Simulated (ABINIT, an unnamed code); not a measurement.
# A GW chain in ABINIT: Mg2Si (Fm-3m), part 3 of 3

Aim: the G0W0 gap of Mg2Si (Fm-3m) on PBE, step by step.

ABINIT 10.8.3; PBE and many-body steps on it, plane waves. Known limits of the many-body steps: not at the basis limit; mesh may overstate the screening; coarse k mesh.

So far. Step 4 (Empty states on the mesh, 4×4×4 mesh, 193 bands): On this mesh the gap is 0.203 eV. Step 5 (Screening, 4×4×4 mesh, 185 bands, screening to 179.6 eV): Local fields lower ε∞ by 12 %.

### Step 6. Self-energy, 4×4×4 mesh, 185 bands, screening to 179.6 eV

The self-energy is evaluated for the states that the input lists, and the levels follow from it, in one-shot runs by the linearised quasiparticle equation.

This step: G0W0 on PBE, plane waves, norm-conserving pseudopotentials.

Contents of run.abi:

```
acell 3*1.0 Angstrom
rprim 
  -0.000000000000 3.175000000000 3.175000000000
  3.175000000000 -0.000000000000 3.175000000000
  3.175000000000 3.175000000000 -0.000000000000
ntypat 2
znucl 12 14
natom 3
typat 1 1 2
xred 
  0.250000000000 0.250000000000 0.250000000000
  0.750000000000 0.750000000000 0.750000000000
  0.000000000000 0.000000000000 0.000000000000
pp_dirpath "pseudos"
pseudos "Mg.upf, Si.upf"
ecut 38
ngkpt 4 4 4
nshiftk 1
shiftk 0 0 0
kptopt 1
chksymbreak 0
istwfk *1
occopt 1
irdwfk 1
optdriver 4
nband 185
gwcalctyp 0
ecutsigx 38
symsigma 1
nkptgw 2
kptgw 
  0.0000000000 0.0000000000 0.0000000000
  0.5000000000 0.5000000000 0.0000000000
bdgw 
  10 16
  11 14
ecuteps 6.6
irdscr 1
ppmodel 1
indata_prefix "in"
outdata_prefix "out"
tmpdata_prefix "tmp"
```

The run is started by

```bash
$ OMP_NUM_THREADS=1 mpirun -n 4 abinit run.abi > log
```

Numbers of over 12 decimals in the logs are rounded to 6 here.

The log of the run:

```text
.Version 10.8.3 of ABINIT. v10.8.2 released Aug 2026.

 Symmetries : space group Fm -3 m (#225); Bravais cF (face-center cubic)
[... echo of the input left out ...]
== DATASET  1 ==================================================================
-   mpi_nproc: 4, omp_nthreads: 1 (-1 if OMP is not activated)

--- !DatasetInfo
iteration_state: {dtset: 1, }
dimensions: {natom: 3, nkpt: 8, mband: 185, nsppol: 1, nspinor: 1, nspden: 1, mpw: 4909, }
cutoff_energies: {ecut:  38.0, pawecutdg:  -1.0, }
electrons: {nelect:   2.40000000E+01, charge:   0.00000000E+00, occopt:   1.00000000E+00, tsmear:   1.00000000E-02, }

 SIGMA: Calculation of the GW corrections

 Based on a program developped by R.W. Godby, V. Olevano, G. Onida, and L. Reining.
 Incorporated in ABINIT by V. Olevano, G.-M. Rignanese, and M. Torrent.
.Using double precision arithmetic ; gwpc =  8

[... cell and pseudopotentials left out ...]
--------------------------------------------------------------------------------

 ==== K-mesh for the wavefunctions ====
 Number of points in the irreducible wedge :     8
[... list of points left out ...]
 Together with 48 symmetry operations and time-reversal symmetry
 yields    64 points in the full Brillouin Zone.

 ==== Q-mesh for screening function ====
 Number of points in the irreducible wedge :     8
[... list of points left out ...]
 Together with 48 symmetry operations and time-reversal symmetry
 yields    64 points in the full Brillouin Zone.

 vcoul_init : cutoff-mode = AUXILIARY_FUNCTION
 q-points for optical limit:   1
     1)      0.000010    0.000020    0.000030
 setmesh: FFT mesh size selected  =    48x   48x   48
          total number of points  =       110592

 Number of electrons calculated from density =   24.0000; Expected =   24.0000
 average of density, n =  0.055559
 r_s =    1.6257
 omega_plasma =   22.7370 [eV]

 === KS Band Gaps ===
  >>>> For spin  1
   Minimum direct gap =   1.8612 [eV], located at k-point      :   0.0000  0.0000  0.0000
   Fundamental gap    =   0.2028 [eV], Top of valence bands at :   0.0000  0.0000  0.0000
                                       Bottom of conduction at :   0.5000  0.5000  0.0000
 SIGMA fundamental parameters:
 PLASMON POLE MODEL  1
 number of plane-waves for SigmaX                 4909
 number of plane-waves for SigmaC and W            339
 number of plane-waves for wavefunctions          4909
 number of bands                                   185
 number of independent spin polarizations            1
 number of spinorial components                      1
 number of k-points in IBZ                           8
 number of q-points in IBZ                           8
 number of symmetry operations                      48
 number of k-points in BZ                           64
 number of q-points in BZ                           64
 number of frequencies for dSigma/dE                 9
 frequency step for dSigma/dE [eV]                0.25
 number of omega for Sigma on real axis              0
 max omega for Sigma on real axis  [eV]           0.00
 zcut for avoiding poles [eV]                     0.10

 EPSILON^-1 parameters (SCR file):
 dimension of the eps^-1 matrix on file            339
 dimension of the eps^-1 matrix used               339
 number of plane-waves for wavefunctions          4909
 number of bands                                   185
 number of q-points in IBZ                           8
 number of frequencies                               2
 number of real frequencies                          1
 number of imag frequencies                          1

 matrix elements of self-energy operator (all in [eV])

 Perturbative Calculation

--- !SelfEnergy_ee
iteration_state: {dtset: 1, }
kpoint     : [   0.000,    0.000,    0.000, ]
spin       : 1
KS_gap     :    1.861
QP_gap     :    2.341
Delta_QP_KS:    0.480
data: !SigmaeeData |
     Band     E0 <VxcDFT>   SigX SigC(E0)      Z dSigC/dE  Sig(E)    E-E0       E
       10   4.112 -10.076 -11.371   0.520   0.754  -0.327 -10.661  -0.584   3.528
       11   4.112 -10.076 -11.371   0.520   0.754  -0.327 -10.661  -0.584   3.528
       12   4.112 -10.076 -11.371   0.520   0.754  -0.327 -10.661  -0.584   3.528
       13   5.974  -9.239  -5.128  -4.247   0.765  -0.307  -9.343  -0.104   5.869
       14   6.676  -9.526  -5.406  -3.976   0.761  -0.313  -9.416   0.109   6.785
       15   6.676  -9.526  -5.406  -3.976   0.761  -0.313  -9.416   0.109   6.785
       16   6.676  -9.526  -5.406  -3.976   0.761  -0.313  -9.416   0.109   6.785

--- !SelfEnergy_ee
iteration_state: {dtset: 1, }
kpoint     : [   0.500,    0.500,    0.000, ]
spin       : 1
KS_gap     :    2.150
QP_gap     :    2.574
Delta_QP_KS:    0.424
data: !SigmaeeData |
     Band     E0 <VxcDFT>   SigX SigC(E0)      Z dSigC/dE  Sig(E)    E-E0       E
       11   2.165  -9.784 -11.911   1.354   0.743  -0.346 -10.358  -0.574   1.591
       12   2.165  -9.784 -11.911   1.354   0.743  -0.346 -10.358  -0.574   1.591
       13   4.315  -7.735  -4.391  -3.539   0.777  -0.287  -7.886  -0.151   4.164
       14   4.520  -9.451  -5.929  -3.505   0.770  -0.299  -9.438   0.014   4.533

== END DATASET(S) ==============================================================
================================================================================

 -outvars: echo values of variables after computation  --------
           etotal      0.0000000000E+00
            nband         185
             nkpt           8
          spgroup         225
 [... the other variables as echoed above ...]

 Calculation completed.
```

Numbers from this step:

- G0W0 gap on the points computed: 0.6360 eV
- starting gap on the mesh: 0.2028 eV
- k of the valence top: 0, 0, 0
- k of the conduction bottom: 0.5, 0.5, 0
- Z at the valence top: 0.754
- Z at the conduction bottom: 0.777
- least direct G0W0 gap on the computed points: 2.341 eV

The gap on the mesh goes from 0.20 eV to 0.64 eV, a correction of +0.43 eV.

Limits: finite bands, cutoff and mesh; coarse k mesh. v1 is the top filled band, c1 the lowest empty one. Levels before and after the correction, in eV, zero at the valence-band top of each column:

|  | conduction bottom | valence top |
| --- | --- | --- |
| Kohn-Sham | 0.20 | 0.00 |
| G0W0 | 0.64 | 0.00 |

|  | level | energy (eV) |
| --- | --- | --- |
| Kohn-Sham | Γ v3-v1 | 0.000 |
| Kohn-Sham | Γ c1 | 1.861 |
| Kohn-Sham | Γ c2-c4 | 2.564 |
| Kohn-Sham | (0.5 0.5 0) v2-v1 | -1.947 |
| Kohn-Sham | (0.5 0.5 0) c1 | 0.203 |
| Kohn-Sham | (0.5 0.5 0) c2 | 0.407 |
| G0W0 | Γ v3-v1 | 0.000 |
| G0W0 | Γ c1 | 2.341 |
| G0W0 | Γ c2-c4 | 3.257 |
| G0W0 | (0.5 0.5 0) v2-v1 | -1.937 |
| G0W0 | (0.5 0.5 0) c1 | 0.636 |
| G0W0 | (0.5 0.5 0) c2 | 1.005 |

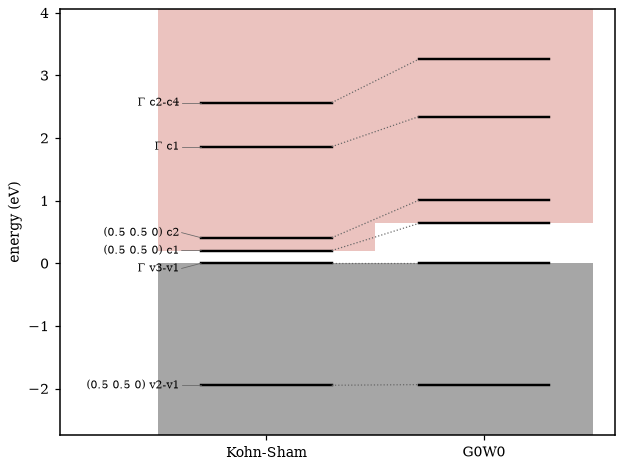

Levels before and after the correction. Shaded: valence and conduction bands.

### Step 8. Summary of results

```
PBE gap              : 0.20 eV, indirect
G0W0 gap on the mesh : 0.64 eV
GW settings          : 4×4×4 mesh, 185 bands, screening to 179.6 eV, Godby-Needs plasmon pole
known limits         : not at the basis limit; mesh may overstate the screening; coarse k mesh
```

G0W0 moves the gap on the mesh from 0.20 eV to 0.64 eV (+0.43 eV), with Z of 0.75 and 0.78 at the edges. Local fields lower the RPA ε∞ on this mesh from 31.60 to 27.72. Only 2 of the mesh's irreducible points were corrected, so a valley elsewhere could overtake. The dearest step here is «empty states on the mesh». Bands and cutoff are finite, so the gap is not at the basis limit. The miss can reach some tenths of an eV and take either sign; the mesh is an error of its own. In the G0W0 run levels were corrected at 2 k points alone, so a gap called «on the mesh» is the least over those, and an edge elsewhere would be missed. The 4×4×4 mesh is coarse for this cell, which bears on the long-range parts of exchange and screening. The RPA ε∞ on this mesh reaches over 25; with a narrow direct gap a coarse mesh can overstate it, and the correction is then too small.

[Paths, hosts, dates, memory and timing lines, banners, echoed tables and standing remarks are left out of the program output.]

[Logs are printed without paths, hosts, clocks, repeated set-up lines and the standing remarks that a program may print on its own settings, such as how far it seeks lower states.]

[Runs of the session that timed out or met a known fault of the program may be left out.]

[Hosts, paths, dates, database ids (printed as entryN), source tags and the programs' standing remarks are cut or masked in the printed files.]

[G0W0 gaps are taken among the corrected bands and points alone; a level outside them can change the order at an edge.]

[Where the unnamed code stands beside ABINIT at settings called matched, ABINIT's density can come from a denser mesh and the files from another edition; pairs whose starting gaps differed by over 0.03 eV were left out, so agreement reads better than it is.]
